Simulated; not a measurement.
# CsBr: the best doping with holes

CsBr (space group Pm3̄m, No. 221); a = 4.286 Å, at 600 K. Bands from Quantum ESPRESSO (PBE and spin–orbit coupling, 12 × 12 × 12 k-points) were interpolated to a fine mesh. Transport follows from them with one relaxation time τ for all states and with bands that stay as they are when carriers are added.

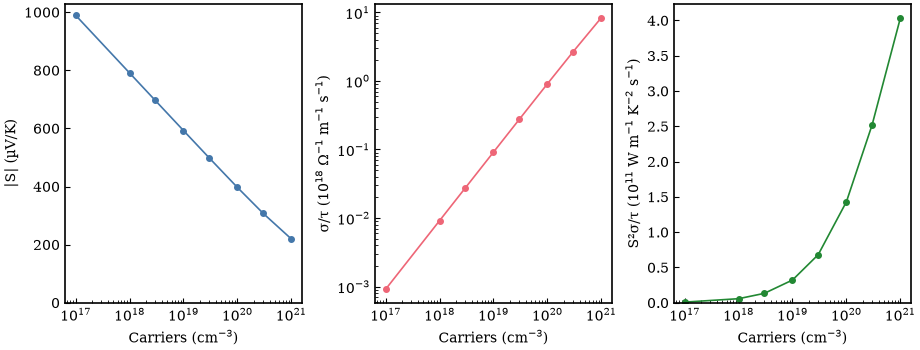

More holes conduct better but lower |S|; S²σ weighs the two. Here S²σ/τ still rises at 10²¹ cm⁻³, the heaviest doping shown, where |S| is 220 µV/K. To turn this into a power factor one needs τ, which these bands don't give: with τ = 10 fs it would be 40 µW cm⁻¹ K⁻². A crystal with so wide a gap can hardly be doped like this; the curves show what its bands alone would give.

Values given without a source come from calculations.

Wall times in the study that this comes from, which may hold more runs than are used here (Quantum ESPRESSO's pw.x, CsBr, 2 atoms, cutoff 48 Ry), all on 4 MPI ranks of Intel Xeon Platinum 8259CL at 2.50GHz (Skylake/Cascade Lake), shared host:

| run | level | k-mesh | dense mesh | runs | wall time |
| --- | --- | --- | --- | --- | --- |
| SCF | PBE | 6×6×6 | – | 1 | 8.5 s |
| states at fixed density | PBE | 14×14×14 | 14×14×14 | 1 | 44 s |
| bands at fixed density | PBE | – | – | 7 | 2.9 to 71 s each |
| SCF | PBE | 4×4×4 | – | 6 | 6 to 8.7 s each |
| SCF | PBE, spin-orbit | 6×6×6 | – | 1 | 30 s |
| states at fixed density | PBE, spin-orbit | 12×12×12 | 12×12×12 | 1 | 2.2 min |
| bands at fixed density | PBE, spin-orbit | – | – | 1 | 5.1 min |

Each time is that of one step. Some steps read the files of earlier runs, which need not all be listed here.

[This study's Quantum ESPRESSO runs used version 7.5.]
